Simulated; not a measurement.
# Ti2C: tests of the settings

Aim, for Ti2C: sweep the length of the Broyden history, then test the mixing preconditioner.

Program: an electronic-structure code. Level of theory: DFT PBEsol, scalar-relativistic, plane waves, PAW. These are calculated values, not measurements.

1 further run of the same task is left out (set aside as unsound or not needed). Runs told in other sessions of the task aren't counted.

## (1) The structure to begin with

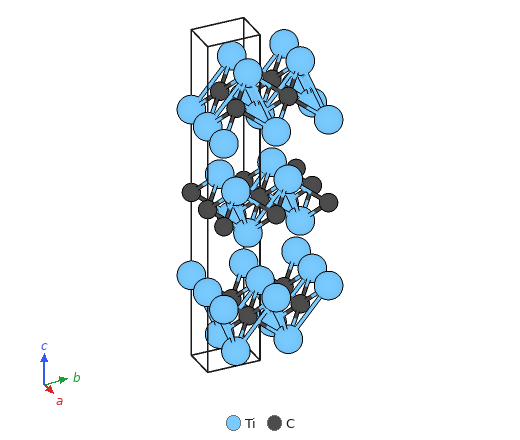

Start, viewed slightly off an axis; titanium blue, carbon dark grey. 2×2×1 cells are drawn. The cell drawn here is the conventional one.

Structure file:

```cif
data_structure
_symmetry_space_group_name_H-M 'R-3m:H'
_symmetry_Int_Tables_number 166
_cell_length_a 3.0814
_cell_length_b 3.0814
_cell_length_c 14.4413
_cell_angle_alpha 90.000
_cell_angle_beta 90.000
_cell_angle_gamma 120.000
_cell_volume 118.75
loop_
_atom_site_label
_atom_site_type_symbol
_atom_site_symmetry_multiplicity
_atom_site_Wyckoff_symbol
_atom_site_fract_x
_atom_site_fract_y
_atom_site_fract_z
_atom_site_occupancy
Ti1 Ti 6 c 0.00000 0.00000 0.24550 1
C1 C 3 b 0.33333 0.66667 0.16667 1
```

The structure comes from the Materials Project (structure only); it is used as listed.

## (2) The base input

input.yaml

```yaml
crystal:
  lattice:
    - [1.540698181, 0.8895225095, 4.8137698526]
    - [-1.540698181, 0.8895225095, 4.8137698526]
    - [0.0, -1.779045019, 4.8137698526]
  atoms:
    - { symbol: Ti, position: [0.24549783, 0.24549783, 0.24549783] }
    - { symbol: Ti, position: [0.75450217, 0.75450217, 0.75450217] }
    - { symbol: C, position: [0.5, 0.5, 0.5] }
basis:
  ecutwfc: 420
kpoints:
  mp_grid: { grid: [18, 18, 18] }
hamiltonian:
  xc: pbesol
scf:
  occupations: { method: gaussian, width: 0.1 }
output:
  forces: true
  stress: true
  eigenvalues: true
  populations: true
```

Its results, from an earlier run: -1732.1965 eV/atom at zero smearing, pressure -4.69 GPa, largest force 0.199 eV/Å, no gap on the mesh, in 7 SCF cycles and 24 s.

## (3) Length of the Broyden history: 1

Changes to input.yaml since step 2:

```diff
@@ -17,2 +17,6 @@
   occupations: { method: gaussian, width: 0.1 }
+  mixing: { ndim: 1, algorithm: broyden }
+  max_iter: 120
+  lower_state_search: "off"
+  initial_density: { chi_scale: 0, normalization: atom }
 output:
@@ -21,2 +25 @@
   eigenvalues: true
-  populations: true
```

Started as:

```bash
$ dft run input.yaml --threads 1 --pin off --max-ram 2560MiB --backend cpu --events-out ev --progress --plain --runs-dir out
```

The program printed, cut to the lines that bear on the results:

```text
Warning: RAYON_NUM_THREADS=1 ignored (pool sized by the plan → 1); use --threads N
[...]
Pseudopotentials: kind: paw
Pseudopotential: Ti, paw, valence charge 12, recommended cutoff 420 eV (normal), Ti.paw
Pseudopotential: C, paw, valence charge 4, recommended cutoff 420 eV (normal), C.paw
Functional definition: PBEsol
[...]
Crystal: 3 atoms, lattice volume = 39.583 Å³
Basis set: ecut = 420 eV, 785 PW (Γ), FFT grids on a1−a3, a2−a3, a3, exchange–correlation on 48×48×72 points (8 copies of the dense FFT grid, shifted against one another)
Bands: 18, of which v1, the nominal top of the filled ones, is band 14 counted from 1 (13 counted from 0)
Symmetry: 12 space group operations
Space group: R-3m (ITA 166), of the structure as read, at distance tolerance 3.4e-5 Å
k-points: 580 of 5832
[...]
SCF iter   1: F=—  HF=-5200.184887 eV  |F-HF|=—  |Δ(HF+E_count)|=         —  Δρ=1.51e-1  dr2=1.58e1  ethr=3.10e-3  ⟨swp⟩=4.2  Hψ=40970  notcnv=0
[...]
SCF iter  14: F=-5196.594244 eV  HF=-5196.594244 eV  |F-HF|=3.86e-9  |Δ(HF+E_count)|=   9.32e-9  Δρ=9.16e-6  dr2=3.19e-8  ethr=3.57e-10  ⟨swp⟩=3.2  Hψ=29563  notcnv=0
[...]
SCF converged after 14 iterations
Stability not checked: this state was not tested for a lower state beside it, because the mixer in use, unlike msr1, does not test its closes by its own steps (another_mixer; see scf.mixing.algorithm and scf.lower_state_search)
Free energy (F): -5196.594244 eV
[...]
E sigma→0 (E₀):  -5196.589428 eV
Entropy (-TS):   -0.009632 eV (-3.211 meV/atom)
Fermi energy:    13.175022 eV
[...]
--- Forces (eV/Å), atoms counted from 1 ---
  atom   1  Ti     0.00000000    -0.00000000    -0.19889904
  atom   2  Ti     0.00000000     0.00000000     0.19889904
  atom   3  C      0.00000000     0.00000000    -0.00000000
[...]
--- Stress (GPa, compression-positive) ---
       -4.882758       0.000000      -0.000000
        0.000000      -4.882758      -0.000000
        0.000000      -0.000000      -4.290737
  P = ⅓ Tr σ = -4.6854 GPa (-46.854 kbar)
--- Band table (eV; the first three rows and the last of 580) ---
  k-point 0: bands = ["-43.3073", "-43.2042", "-20.0013", "-19.4754", "-19.4754", "-19.4283", "-19.3978", "-19.3978", "1.8332", "8.3093", "10.6215", "10.6215", "11.1388", "13.6493", "13.6493", "14.1671", "15.1089", "15.1089"]
[...]
```

Run time: 30 s. Hardware: 1 thread of Arm Neoverse V1, shared host; peak memory 0.57 GiB.

This run gives -1732.1965 eV/atom at zero smearing, pressure -4.69 GPa, largest force 0.199 eV/Å and no gap on the mesh.

## (4) Length of the Broyden history set to 3

Changes to input.yaml since step 3:

```diff
@@ -17,3 +17,3 @@
   occupations: { method: gaussian, width: 0.1 }
-  mixing: { ndim: 1, algorithm: broyden }
+  mixing: { ndim: 3, algorithm: broyden }
   max_iter: 120
```

Started as:

```bash
$ dft run input.yaml --threads 1 --pin off --max-ram 2560MiB --backend cpu --events-out ev --progress --plain --runs-dir out
```

The program printed, cut to the lines that bear on the results:

```text
Warning: RAYON_NUM_THREADS=1 ignored (pool sized by the plan → 1); use --threads N
[...]
[... 4 set-up lines as earlier in the session ...]
[...]
Crystal: 3 atoms, lattice volume = 39.583 Å³
Basis set: ecut = 420 eV, 785 PW (Γ), FFT grids on a1−a3, a2−a3, a3, exchange–correlation on 48×48×72 points (8 copies of the dense FFT grid, shifted against one another)
Bands: 18, of which v1, the nominal top of the filled ones, is band 14 counted from 1 (13 counted from 0)
[... 2 set-up lines as earlier in the session ...]
k-points: 580 of 5832
[...]
Stability not checked: this state was not tested for a lower state beside it, because the mixer in use, unlike msr1, does not test its closes by its own steps (another_mixer; see scf.mixing.algorithm and scf.lower_state_search)
Free energy (F): -5196.594244 eV
[...]
E sigma→0 (E₀):  -5196.589429 eV
Entropy (-TS):   -0.009632 eV (-3.211 meV/atom)
Fermi energy:    13.175025 eV
[...]
--- Forces (eV/Å), atoms counted from 1 ---
  atom   1  Ti     0.00000000    -0.00000000    -0.19895032
  atom   2  Ti     0.00000000     0.00000000     0.19895032
  atom   3  C     -0.00000000     0.00000000     0.00000000
[...]
--- Stress (GPa, compression-positive) ---
       -4.882510       0.000000       0.000000
        0.000000      -4.882510      -0.000000
       -0.000000      -0.000000      -4.290843
  P = ⅓ Tr σ = -4.6853 GPa (-46.853 kbar)
--- Band table (eV; the first three rows and the last of 580) ---
  k-point 0: bands = ["-43.3073", "-43.2042", "-20.0013", "-19.4754", "-19.4754", "-19.4284", "-19.3978", "-19.3978", "1.8331", "8.3093", "10.6214", "10.6214", "11.1389", "13.6493", "13.6493", "14.1671", "15.1089", "15.1089"]
[...]
```

It took 27 s on 1 thread of Arm Neoverse V1, shared host; peak memory 0.57 GiB.

This run gives -1732.1965 eV/atom at zero smearing, pressure -4.69 GPa, largest force 0.199 eV/Å and no gap on the mesh.

## (5) Length of the Broyden history: 5

Changes to input.yaml since step 4:

```diff
@@ -17,3 +17,3 @@
   occupations: { method: gaussian, width: 0.1 }
-  mixing: { ndim: 3, algorithm: broyden }
+  mixing: { ndim: 5, algorithm: broyden }
   max_iter: 120
```

Started as:

```bash
$ dft run input.yaml --threads 1 --pin off --max-ram 2560MiB --backend cpu --events-out ev --progress --plain --runs-dir out
```

The program printed, cut to the lines that bear on the results:

```text
Warning: RAYON_NUM_THREADS=1 ignored (pool sized by the plan → 1); use --threads N
[...]
[... 4 set-up lines as earlier in the session ...]
[...]
Crystal: 3 atoms, lattice volume = 39.583 Å³
Basis set: ecut = 420 eV, 785 PW (Γ), FFT grids on a1−a3, a2−a3, a3, exchange–correlation on 48×48×72 points (8 copies of the dense FFT grid, shifted against one another)
Bands: 18, of which v1, the nominal top of the filled ones, is band 14 counted from 1 (13 counted from 0)
[... 2 set-up lines as earlier in the session ...]
k-points: 580 of 5832
[...]
Stability not checked: this state was not tested for a lower state beside it, because the mixer in use, unlike msr1, does not test its closes by its own steps (another_mixer; see scf.mixing.algorithm and scf.lower_state_search)
Free energy (F): -5196.594244 eV
[...]
E sigma→0 (E₀):  -5196.589428 eV
Entropy (-TS):   -0.009632 eV (-3.211 meV/atom)
Fermi energy:    13.174957 eV
[...]
--- Forces (eV/Å), atoms counted from 1 ---
  atom   1  Ti     0.00000000    -0.00000000    -0.19875159
  atom   2  Ti     0.00000000     0.00000000     0.19875159
  atom   3  C      0.00000000     0.00000000    -0.00000000
[...]
--- Stress (GPa, compression-positive) ---
       -4.882141       0.000000      -0.000000
        0.000000      -4.882141      -0.000000
        0.000000      -0.000000      -4.290530
  P = ⅓ Tr σ = -4.6849 GPa (-46.849 kbar)
--- Band table (eV; the first three rows and the last of 580) ---
  k-point 0: bands = ["-43.3074", "-43.2043", "-20.0013", "-19.4754", "-19.4754", "-19.4284", "-19.3979", "-19.3979", "1.8330", "8.3093", "10.6215", "10.6215", "11.1389", "13.6492", "13.6492", "14.1670", "15.1089", "15.1089"]
[...]
```

It took 27 s on 1 thread of Arm Neoverse V1, shared host; peak memory 0.57 GiB.

Result: -1732.1965 eV/atom at zero smearing, pressure -4.68 GPa, largest force 0.199 eV/Å and no gap on the mesh.

## (6) Length of the Broyden history: 16

Changes to input.yaml since step 5:

```diff
@@ -17,3 +17,3 @@
   occupations: { method: gaussian, width: 0.1 }
-  mixing: { ndim: 5, algorithm: broyden }
+  mixing: { ndim: 16, algorithm: broyden }
   max_iter: 120
```

Started as:

```bash
$ dft run input.yaml --threads 1 --pin off --max-ram 2560MiB --backend cpu --events-out ev --progress --plain --runs-dir out
```

The program printed, cut to the lines that bear on the results:

```text
Warning: RAYON_NUM_THREADS=1 ignored (pool sized by the plan → 1); use --threads N
[...]
[... 4 set-up lines as earlier in the session ...]
[...]
Crystal: 3 atoms, lattice volume = 39.583 Å³
Basis set: ecut = 420 eV, 785 PW (Γ), FFT grids on a1−a3, a2−a3, a3, exchange–correlation on 48×48×72 points (8 copies of the dense FFT grid, shifted against one another)
Bands: 18, of which v1, the nominal top of the filled ones, is band 14 counted from 1 (13 counted from 0)
[... 2 set-up lines as earlier in the session ...]
k-points: 580 of 5832
[...]
Stability not checked: this state was not tested for a lower state beside it, because the mixer in use, unlike msr1, does not test its closes by its own steps (another_mixer; see scf.mixing.algorithm and scf.lower_state_search)
Free energy (F): -5196.594244 eV
[...]
E sigma→0 (E₀):  -5196.589428 eV
Entropy (-TS):   -0.009633 eV (-3.211 meV/atom)
Fermi energy:    13.175063 eV
[...]
--- Forces (eV/Å), atoms counted from 1 ---
  atom   1  Ti     0.00000000    -0.00000000    -0.19845132
  atom   2  Ti     0.00000000     0.00000000     0.19845132
  atom   3  C      0.00000000     0.00000000    -0.00000000
[...]
--- Stress (GPa, compression-positive) ---
       -4.881250       0.000000       0.000000
        0.000000      -4.881250      -0.000000
        0.000000      -0.000000      -4.289183
  P = ⅓ Tr σ = -4.6839 GPa (-46.839 kbar)
--- Band table (eV; the first three rows and the last of 580) ---
  k-point 0: bands = ["-43.3072", "-43.2041", "-20.0012", "-19.4752", "-19.4752", "-19.4283", "-19.3977", "-19.3977", "1.8334", "8.3094", "10.6216", "10.6216", "11.1388", "13.6493", "13.6493", "14.1672", "15.1090", "15.1090"]
[...]
```

Wall time 24 s (1 thread of Arm Neoverse V1, shared host); peak memory 0.57 GiB.

Result: -1732.1965 eV/atom at zero smearing, pressure -4.68 GPa, largest force 0.198 eV/Å and no gap on the mesh.

[end of part 1 of 2]
